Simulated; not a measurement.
# SiH₂ (singlet): from Hartree-Fock to the top rungs at distance Si1–H2 = 3.293 Å, cc-pVDZ

How much of the correlation energy of SiH₂ (singlet) does each wave-function method recover here?

Method: cc-pVDZ, core rule «outside noble gas», up to 5 orbitals frozen; program: unnamed code, Gaussian basis.

To be run: UHF; CCSD(T) on RHF; CCSD(T) on UHF; BCCD(T) on RHF; CISD; CCSDT(Q) on RHF; CCSDT(Q) on UHF; CCSDTQ on RHF; CASSCF and MRCISD+Q, 2 electrons in 2 orbitals; CASSCF and NEVPT2, 2 electrons in 2 orbitals; CASSCF and MRCISD+Q, 6 electrons in 6 orbitals; CASSCF and NEVPT2, 6 electrons in 6 orbitals; Full CI.

15 further runs of the same task are left out: 2 for a mislabelled method, 8 that didn't finish, 5 set aside as unsound or not needed.

**1. What is computed**

The geometry derives from a PBE0/def2-TZVP stationary point (not a proven minimum). One bond is set to the value named and the two fragments are kept rigid.

3 atoms, charge 0, spin multiplicity 1.

Atoms are counted from 1 here; the program's logs count them from 0.

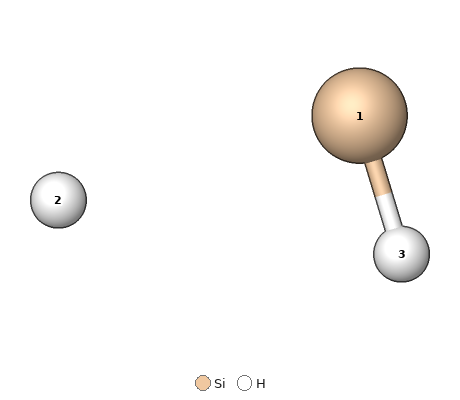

The geometry (silicon light orange, hydrogen white); atoms are numbered from 1 in the order of the file.

In the tables R marks a restricted determinant and U an unrestricted one; 'pair' is the active space of 2 electrons in 2 orbitals; 'valence' is the active space of 6 electrons in 6 orbitals; energies count from the table's Hartree-Fock row.

**2. UHF**

Input file in.yaml:

```yaml
crystal:
  periodic: [false, false, false]
  atoms:
    - {symbol: Si, position_ang: [0.000000, -0.112883, 0.042287]}
    - {symbol: H, position_ang: [0.000000, 2.190982, -2.310595]}
    - {symbol: H, position_ang: [0.000000, 0.954421, 1.132299]}
basis:
  gaussian: {orbitals: cc-pVDZ}
magnetization: {spin_polarized: true, initial_magnetization: 0}
hamiltonian: {xc: hf}
output: {orbitals: {seedname: orbitals}}
```

The run is started by

```bash
$ dft run in.yaml --threads 1 --pin off --events-out ev --progress --plain --max-ram 2393MiB
```

What it wrote:

```text
Functional definition: HF
  name "HF"
  cite "Fock, Z. Phys. 61, 126 (1930) doi:10.1007/BF01340294"
  parent pbe
  exchange = exact_x
  correlation = 0
274 factors; integrals over basis functions are off by at most 1.0e-3 eV
mean field evaluation 1: about -7885.4945 eV, gradient 9.8e0 eV
mean field evaluation 2: about -7885.4950 eV, gradient 9.8e0 eV
mean field evaluation 4: about -7887.2944 eV, gradient 9.7e-1 eV
mean field evaluation 8: about -7887.3143 eV, gradient 1.5e-3 eV
mean field evaluation 16: about -7889.3946 eV, gradient 7.5e-1 eV
mean field evaluation 32: about -7887.5793 eV, gradient 7.8e0 eV
mean field evaluation 64: about -7889.3433 eV, gradient 4.7e-1 eV
mean field evaluation 96: about -7889.3990 eV, gradient 3.8e-2 eV
mean field evaluation 128: about -7889.3518 eV, gradient 6.0e-2 eV
mean field evaluation 160: about -7889.3532 eV, gradient 8.2e-2 eV
mean field evaluation 192: about -7887.3127 eV, gradient 2.0e-1 eV
mean field -7889.40188335 eV, -289.9301715845 hartree, gradient 3.4e-6 eV, S^2 0.968892; 7 other end points of the search recorded, 0 dependent functions left out
reference -7889.40188335 eV, -289.9301715845 hartree; 8, 8 occupied and 20, 20 virtual orbitals, 274 factors
Total energy: -7889.40188335 eV, -289.9301715845 hartree
```

Run time: 0.39 s. Hardware: 1 thread of Arm Neoverse V1, shared host.

From the report: ⟨S²⟩ of the determinant 0.969 (pure singlet: 0.00). The determinant is far from a pure spin state, so its energy mixes those of several spin states (harmless only where they are near-degenerate, as at dissociation).

The unrestricted solution breaks the spin symmetry, so the restricted determinant is unstable here.

**3. CCSD(T) on RHF**

Changes to in.yaml since step 2:

```diff
@@ -8,4 +8,3 @@
   gaussian: {orbitals: cc-pVDZ}
-magnetization: {spin_polarized: true, initial_magnetization: 0}
-hamiltonian: {xc: hf}
-output: {orbitals: {seedname: orbitals}}
+magnetization: {spin_polarized: false}
+correlation: {method: ccsd_t, electrons: outside_noble_gas}
```

Same command.

What it wrote, shortened:

```text
Functional definition: HF
  name "HF"
  cite "Fock, Z. Phys. 61, 126 (1930) doi:10.1007/BF01340294"
  parent pbe
[...]
274 factors; integrals over basis functions are off by at most 1.0e-3 eV
[...]
mean field -7887.31426642 eV, -289.8534530773 hartree, gradient 3.2e-6 eV, S^2 0.000000; 4 other end points of the search recorded, 0 dependent functions left out; unrestricted orbitals would lower it
[...]
determinant -7887.31426642 eV, -289.8534530773 hartree, with singles and doubles -7891.82839145 eV, -290.0193441123 hartree
determinant -7881.82413306 eV, -289.6516943977 hartree, with singles and doubles -7887.28219576 eV, -289.8522745024 hartree
[...]
unrestricted determinant -7889.40188334 eV, -289.9301715841 hartree, S^2 0.9689
5 core orbitals not correlated: weight in the atoms' cores, before any rotation towards them, 1.000 or more for the frozen orbitals, at most 0.000 for the correlated occupied ones
reference -7887.31426642 eV, -289.8534530773 hartree; 3, 3 occupied and 20, 20 virtual orbitals, 274 factors
second order -2.89225759 eV of doubles, -0.00000000 eV of singles
cycle   1  -3.33848129 eV  change   -8.3e-1 eV  update   1.4e-1
[...]
cycle  16  -4.47603662 eV  change    8.2e-7 eV  update   5.9e-7
perturbative correction -0.32036077 eV, -0.0117730413 hartree
WARN: these amplitudes may be one of several solutions (largest doubles amplitude 0.57, level shift 2.33 eV)
Total energy: -7892.11066381 eV, -290.0297174304 hartree
```

It took 0.93 s on 1 thread of Arm Neoverse V1, shared host.

From the report: correlation -4.7964 eV; T1 0.092; largest double amplitude 0.57. The report flags that the cluster equations may have other roots.

**4. CCSD(T) on UHF**

Changes to in.yaml since step 3:

```diff
@@ -8,3 +8,3 @@
   gaussian: {orbitals: cc-pVDZ}
-magnetization: {spin_polarized: false}
+magnetization: {spin_polarized: true, initial_magnetization: 0}
 correlation: {method: ccsd_t, electrons: outside_noble_gas}
```

Same command.

What it wrote, shortened:

```text
Functional definition: HF
  name "HF"
  cite "Fock, Z. Phys. 61, 126 (1930) doi:10.1007/BF01340294"
  parent pbe
[...]
274 factors; integrals over basis functions are off by at most 1.0e-3 eV
[...]
mean field -7889.40188335 eV, -289.9301715845 hartree, gradient 1.2e-9 eV, S^2 0.968892; 19 other end points of the search recorded, 0 dependent functions left out
determinant -7889.40188335 eV, -289.9301715845 hartree, with singles and doubles -7891.86695638 eV, -290.0207613474 hartree
determinant -7889.35636187 eV, -289.9284987009 hartree, with singles and doubles -7891.78096342 eV, -290.0176011645 hartree
determinant -7887.13122621 eV, -289.8467264736 hartree, with singles and doubles -7889.56650842 eV, -289.9362214444 hartree
determinant -7887.07515662 eV, -289.8446659543 hartree, with singles and doubles -7889.41855827 eV, -289.9307843764 hartree
[...]
determinant -7889.35636187 eV, -289.9284987009 hartree, with singles and doubles -7891.78508610 eV, -290.0177526700 hartree
determinant -7887.31426642 eV, -289.8534530773 hartree, with singles and doubles -7891.82855557 eV, -290.0193501438 hartree
determinant -7887.31426642 eV, -289.8534530773 hartree, with singles and doubles -7891.79030279 eV, -290.0179443798 hartree
5 core orbitals not correlated: weight in the atoms' cores, before any rotation towards them, 1.000 or more for the frozen orbitals, at most 0.000 for the correlated occupied ones
reference -7889.40188335 eV, -289.9301715845 hartree; 3, 3 occupied and 20, 20 virtual orbitals, 274 factors
second order -1.78471212 eV of doubles, -0.00000000 eV of singles
cycle   1  -2.48735531 eV  change    2.7e-6 eV  update   4.0e-6
perturbative correction -0.06192640 eV, -0.0022757533 hartree
WARN: the results are in doubt because among natural orbitals full CI differs from the method by -0.090 eV
Total energy: -7891.95116507 eV, -290.0238559596 hartree
In doubt: among natural orbitals full CI differs from the method by -0.090 eV
```

It took 1.8 s on 1 thread of Arm Neoverse V1, shared host.

From the report: ⟨S²⟩ of the determinant 0.969 (pure singlet: 0.00); correlation -2.5493 eV; T1 0.029; largest double amplitude 0.17. The determinant is far from a pure spin state, so its energy mixes those of several spin states (harmless only where they are near-degenerate, as at dissociation). Mind the lines of doubt at the end of the log.

**5. BCCD(T) on RHF**

Changes to in.yaml since step 4:

```diff
@@ -8,3 +8,3 @@
   gaussian: {orbitals: cc-pVDZ}
-magnetization: {spin_polarized: true, initial_magnetization: 0}
-correlation: {method: ccsd_t, electrons: outside_noble_gas}
+magnetization: {spin_polarized: false}
+correlation: {method: bccd_t, electrons: outside_noble_gas}
```

Launched as before.

What it wrote, shortened:

```text
Functional definition: HF
  name "HF"
  cite "Fock, Z. Phys. 61, 126 (1930) doi:10.1007/BF01340294"
  parent pbe
[...]
274 factors; integrals over basis functions are off by at most 1.0e-3 eV
[...]
mean field -7887.31426642 eV, -289.8534530773 hartree, gradient 3.2e-6 eV, S^2 0.000000; 4 other end points of the search recorded, 0 dependent functions left out; unrestricted orbitals would lower it
[...]
determinant -7887.31426642 eV, -289.8534530773 hartree, with singles and doubles -7891.82839145 eV, -290.0193441123 hartree
determinant -7881.82413306 eV, -289.6516943977 hartree, with singles and doubles -7887.28219576 eV, -289.8522745024 hartree
[...]
unrestricted determinant -7889.40188334 eV, -289.9301715841 hartree, S^2 0.9689
5 core orbitals not correlated: weight in the atoms' cores, before any rotation towards them, 1.000 or more for the frozen orbitals, at most 0.000 for the correlated occupied ones
reference -7887.31426642 eV, -289.8534530773 hartree; 3, 3 occupied and 20, 20 virtual orbitals, 274 factors
second order -2.89225759 eV of doubles, -0.00000000 eV of singles
cycle   1  -3.39494550 eV  change   -8.8e-1 eV  update   1.4e-1
[...]
cycle  16  -4.47078655 eV  change    1.2e-6 eV  update   6.8e-7
perturbative correction -0.27742910 eV, -0.0101953314 hartree
WARN: these amplitudes may be one of several solutions (largest doubles amplitude 0.55, level shift 2.33 eV)
Total energy: -7892.06248207 eV, -290.0279467840 hartree
```

It took 1.1 s on 1 thread of Arm Neoverse V1, shared host.

From the report: correlation -4.7482 eV; largest double amplitude 0.55. The report flags that the cluster equations may have other roots.

**6. CISD**

Changes to in.yaml since step 5:

```diff
@@ -8,3 +8,2 @@
   gaussian: {orbitals: cc-pVDZ}
-magnetization: {spin_polarized: false}
-correlation: {method: bccd_t, electrons: outside_noble_gas}
+correlation: {active_space: {ras: {orbitals: [3, 0, 20], electrons: 6, max_holes: 2, max_particles: 2}, fixed_orbitals: true}}
```

The command is unchanged.

What it wrote:

```text
Functional definition: HF
  name "HF"
  cite "Fock, Z. Phys. 61, 126 (1930) doi:10.1007/BF01340294"
  parent pbe
  exchange = exact_x
  correlation = 0
274 factors; integrals over basis functions are off by at most 1.0e-3 eV
mean field evaluation 1: about -7885.4945 eV, gradient 1.4e1 eV
mean field evaluation 2: about -7885.4950 eV, gradient 1.4e1 eV
mean field evaluation 4: about -7887.2944 eV, gradient 1.4e0 eV
mean field evaluation 8: about -7887.3143 eV, gradient 2.1e-3 eV
mean field evaluation 16: about -7887.2051 eV, gradient 4.4e0 eV
mean field evaluation 32: about -7882.3803 eV, gradient 3.8e0 eV
mean field -7887.31426642 eV, -289.8534530773 hartree, gradient 3.2e-6 eV, S^2 0.000000; 4 other end points of the search recorded, 0 dependent functions left out
reference -7887.31426642 eV, -289.8534530773 hartree; 8, 8 occupied and 20, 20 virtual orbitals, 274 factors
state -7891.29470396 eV, -289.9997314589 hartree
Total energy: -7891.29470396 eV, -289.9997314589 hartree
```

Wall time 0.45 s (1 thread of Arm Neoverse V1, shared host).

From the report: 2,809 determinants.

**7. CCSDT(Q) on RHF**

Changes to in.yaml since step 6:

```diff
@@ -8,2 +8,3 @@
   gaussian: {orbitals: cc-pVDZ}
-correlation: {active_space: {ras: {orbitals: [3, 0, 20], electrons: 6, max_holes: 2, max_particles: 2}, fixed_orbitals: true}}
+magnetization: {spin_polarized: false}
+correlation: {method: ccsdt_q, electrons: outside_noble_gas}
```

Launched as before.

What it wrote, shortened:

```text
Functional definition: HF
  name "HF"
  cite "Fock, Z. Phys. 61, 126 (1930) doi:10.1007/BF01340294"
  parent pbe
[...]
486 factors; integrals over basis functions are off by at most 2.0e-7 eV
[...]
mean field -7887.31427190 eV, -289.8534532787 hartree, gradient 3.4e-6 eV, S^2 0.000000; 4 other end points of the search recorded, 0 dependent functions left out; unrestricted orbitals would lower it
determinant -7887.31427190 eV, -289.8534532787 hartree, with singles and doubles -7891.82841475 eV, -290.0193449685 hartree
determinant -7881.82413943 eV, -289.6516946318 hartree, with singles and doubles -7887.28221551 eV, -289.8522752280 hartree
[...]
unrestricted determinant -7889.40189714 eV, -289.9301720914 hartree, S^2 0.9689
5 core orbitals not correlated: weight in the atoms' cores, before any rotation towards them, 1.000 or more for the frozen orbitals, at most 0.000 for the correlated occupied ones
reference -7887.31427190 eV, -289.8534532787 hartree; 3, 3 occupied and 20, 20 virtual orbitals, 486 factors
second order -2.89231353 eV of doubles, -0.00000000 eV of singles
cycle   1  -3.33851152 eV  change   -8.3e-1 eV  update   1.4e-1
[...]
cycle  23  -4.75487593 eV  change    2.7e-7 eV  update   6.9e-8
perturbative correction -0.00917275 eV, -0.0003370922 hartree
WARN: these amplitudes may be one of several solutions (largest doubles amplitude 0.63, level shift 2.33 eV)
Total energy: -7892.07832057 eV, -290.0285288382 hartree
```

Run time: 2 s. Hardware: 1 thread of Arm Neoverse V1, shared host.

From the report: correlation -4.7640 eV; T1 0.093; largest double amplitude 0.63. The report flags that the cluster equations may have other roots.

**8. CCSDT(Q) on UHF**

Changes to in.yaml since step 7:

```diff
@@ -8,3 +8,3 @@
   gaussian: {orbitals: cc-pVDZ}
-magnetization: {spin_polarized: false}
+magnetization: {spin_polarized: true, initial_magnetization: 0}
 correlation: {method: ccsdt_q, electrons: outside_noble_gas}
```

Launched as before.

What it wrote, shortened:

```text
Functional definition: HF
  name "HF"
  cite "Fock, Z. Phys. 61, 126 (1930) doi:10.1007/BF01340294"
  parent pbe
[...]
486 factors; integrals over basis functions are off by at most 2.0e-7 eV
[...]
mean field -7889.40189715 eV, -289.9301720915 hartree, gradient 6.3e-7 eV, S^2 0.968892; 19 other end points of the search recorded, 0 dependent functions left out
determinant -7889.40189715 eV, -289.9301720915 hartree, with singles and doubles -7891.86698255 eV, -290.0207623093 hartree
determinant -7889.35637820 eV, -289.9284993010 hartree, with singles and doubles -7891.78099323 eV, -290.0176022599 hartree
determinant -7887.13124318 eV, -289.8467270972 hartree, with singles and doubles -7889.56652508 eV, -289.9362220563 hartree
determinant -7887.07517164 eV, -289.8446665063 hartree, with singles and doubles -7889.41857045 eV, -289.9307848242 hartree
[...]
determinant -7889.35637820 eV, -289.9284993010 hartree, with singles and doubles -7891.78511559 eV, -290.0177537537 hartree
determinant -7887.31427190 eV, -289.8534532787 hartree, with singles and doubles -7891.82858104 eV, -290.0193510797 hartree
determinant -7887.31427190 eV, -289.8534532787 hartree, with singles and doubles -7891.79032227 eV, -290.0179450957 hartree
5 core orbitals not correlated: weight in the atoms' cores, before any rotation towards them, 1.000 or more for the frozen orbitals, at most 0.000 for the correlated occupied ones
reference -7889.40189715 eV, -289.9301720915 hartree; 3, 3 occupied and 20, 20 virtual orbitals, 486 factors
second order -1.78473589 eV of doubles, -0.00000000 eV of singles
cycle   1  -2.22617539 eV  change   -4.4e-1 eV  update   6.5e-2
[...]
cycle  29  -2.65719168 eV  change    6.4e-8 eV  update   2.1e-7
perturbative correction -0.01719286 eV, -0.0006318261 hartree
WARN: these amplitudes may be one of several solutions (largest doubles amplitude 0.71, level shift 0.00 eV)
Total energy: -7892.07628169 eV, -290.0284539105 hartree
```

Run time: 4.5 s. Hardware: 1 thread of Arm Neoverse V1, shared host.

From the report: ⟨S²⟩ of the determinant 0.969 (pure singlet: 0.00); correlation -2.6744 eV; T1 0.085; largest double amplitude 0.71. The determinant is far from a pure spin state, so its energy mixes those of several spin states (harmless only where they are near-degenerate, as at dissociation). The report flags that the cluster equations may have other roots.

**9. CCSDTQ on RHF**

Changes to in.yaml since step 8:

```diff
@@ -8,3 +8,3 @@
   gaussian: {orbitals: cc-pVDZ}
-magnetization: {spin_polarized: true, initial_magnetization: 0}
-correlation: {method: ccsdt_q, electrons: outside_noble_gas}
+magnetization: {spin_polarized: false}
+correlation: {method: ccsdtq, electrons: outside_noble_gas}
```

The command is unchanged.

What it wrote, shortened:

```text
Functional definition: HF
  name "HF"
  cite "Fock, Z. Phys. 61, 126 (1930) doi:10.1007/BF01340294"
  parent pbe
[...]
486 factors; integrals over basis functions are off by at most 2.0e-7 eV
[...]
mean field -7887.31427190 eV, -289.8534532787 hartree, gradient 3.4e-6 eV, S^2 0.000000; 4 other end points of the search recorded, 0 dependent functions left out; unrestricted orbitals would lower it
determinant -7887.31427190 eV, -289.8534532787 hartree, with singles and doubles -7891.82841475 eV, -290.0193449685 hartree
determinant -7881.82413943 eV, -289.6516946318 hartree, with singles and doubles -7887.28221551 eV, -289.8522752280 hartree
[...]
unrestricted determinant -7889.40189714 eV, -289.9301720914 hartree, S^2 0.9689
5 core orbitals not correlated: weight in the atoms' cores, before any rotation towards them, 1.000 or more for the frozen orbitals, at most 0.000 for the correlated occupied ones
reference -7887.31427190 eV, -289.8534532787 hartree; 3, 3 occupied and 20, 20 virtual orbitals, 486 factors
second order -2.89231353 eV of doubles, -0.00000000 eV of singles
cycle   1  -3.33851152 eV  change   -8.3e-1 eV  update   1.4e-1
[...]
cycle  22  -4.76188859 eV  change   -3.5e-8 eV  update   1.7e-7
WARN: these amplitudes may be one of several solutions (largest doubles amplitude 0.63, level shift 2.33 eV)
Total energy: -7892.07616048 eV, -290.0284494564 hartree
```

It took 8.5 s on 1 thread of Arm Neoverse V1, shared host.

From the report: correlation -4.7619 eV; T1 0.093; largest double amplitude 0.63. The report flags that the cluster equations may have other roots.

**10. CASSCF and MRCISD+Q, 2 electrons in 2 orbitals**

Changes to in.yaml since step 9:

```diff
@@ -8,3 +8,2 @@
   gaussian: {orbitals: cc-pVDZ}
-magnetization: {spin_polarized: false}
-correlation: {method: ccsdtq, electrons: outside_noble_gas}
+correlation: {method: fic_mrcisd_q, electrons: outside_noble_gas, active_space: {window: {electrons: 2, orbitals: 2}}}
```

The command is unchanged.

What it wrote, shortened:

```text
Functional definition: HF
  name "HF"
  cite "Fock, Z. Phys. 61, 126 (1930) doi:10.1007/BF01340294"
  parent pbe
[...]
274 factors; integrals over basis functions are off by at most 1.0e-3 eV
[...]
mean field -7887.31426642 eV, -289.8534530773 hartree, gradient 3.2e-6 eV, S^2 0.000000; 4 other end points of the search recorded, 0 dependent functions left out; unrestricted orbitals would lower it
reference -7887.31426642 eV, -289.8534530773 hartree; 8, 8 occupied and 20, 20 virtual orbitals, 274 factors
state -7889.46253048 eV, -289.9324003254 hartree
contracted CI cycle   1: correlation 0.00000000 eV, 0.0000000000 hartree, residual 1.01e1 eV
contracted CI cycle   2: correlation -2.38726128 eV, -0.0877302340 hartree, residual 1.59e0 eV
contracted CI cycle   3: correlation -2.46203370 eV, -0.0904780698 hartree, residual 5.31e-1 eV
contracted CI cycle   4: correlation -2.46963534 eV, -0.0907574249 hartree, residual 2.16e-1 eV
[...]
contracted CI cycle  10: correlation -3.60612349 eV, -0.1325225939 hartree, residual 5.75e-3 eV
contracted CI cycle  11: correlation -3.60612442 eV, -0.1325226283 hartree, residual 2.10e-3 eV
contracted CI cycle  12: correlation -3.60612455 eV, -0.1325226330 hartree, residual 8.55e-4 eV
contracted CI cycle  13: correlation -3.60612458 eV, -0.1325226339 hartree, residual 3.66e-4 eV
contracted CI cycle  14: correlation -3.60612458 eV, -0.1325226341 hartree, residual 1.78e-4 eV
state -7887.83079720 eV, -289.8724352333 hartree; corrected -7892.62723193 eV, -290.0487009586 hartree
state -7887.83079720 eV, -289.8724352333 hartree; corrected -7892.62723193 eV, -290.0487009586 hartree
the orbitals are reached from a further start. From the first start the search ends at -7889.46252901 eV, -289.9324002715 hartree
WARN: the results are in doubt because another end's mean lies 1.632 eV lower, and its corrected mean 0.501 eV higher
Total energy: -7892.62723193 eV, -290.0487009586 hartree
In doubt: another end's mean lies 1.632 eV lower, and its corrected mean 0.501 eV higher
```

It took 0.72 s on 1 thread of Arm Neoverse V1, shared host.

From the report: 2 determinants; active occupations 1.93, 0.07. Mind the lines of doubt at the end of the log.

**11. CASSCF and NEVPT2, 2 electrons in 2 orbitals**

Changes to in.yaml since step 10:

```diff
@@ -8,2 +8,2 @@
   gaussian: {orbitals: cc-pVDZ}
-correlation: {method: fic_mrcisd_q, electrons: outside_noble_gas, active_space: {window: {electrons: 2, orbitals: 2}}}
+correlation: {method: sc_nevpt2, electrons: outside_noble_gas, active_space: {window: {electrons: 2, orbitals: 2}}}
```

Launched as before.

What it wrote, shortened:

```text
Functional definition: HF
  name "HF"
  cite "Fock, Z. Phys. 61, 126 (1930) doi:10.1007/BF01340294"
  parent pbe
[...]
274 factors; integrals over basis functions are off by at most 1.0e-3 eV
[...]
mean field -7887.31426642 eV, -289.8534530773 hartree, gradient 3.2e-6 eV, S^2 0.000000; 4 other end points of the search recorded, 0 dependent functions left out; unrestricted orbitals would lower it
reference -7887.31426642 eV, -289.8534530773 hartree; 8, 8 occupied and 20, 20 virtual orbitals, 274 factors
state -7889.46253048 eV, -289.9324003254 hartree
state -7889.46253048 eV, -289.9324003254 hartree; corrected -7891.37499297 eV, -290.0026820257 hartree
state -7887.83079720 eV, -289.8724352333 hartree
state -7887.83079720 eV, -289.8724352333 hartree; corrected -7890.24990082 eV, -289.9613356518 hartree
state -7889.46253048 eV, -289.9324003254 hartree; corrected -7891.37499297 eV, -290.0026820257 hartree
Total energy: -7891.37499297 eV, -290.0026820257 hartree
```

Run time: 0.45 s. Hardware: 1 thread of Arm Neoverse V1, shared host.

From the report: 4 determinants; active occupations 1.45, 0.55.

(Part 1 of 2 ends here.)
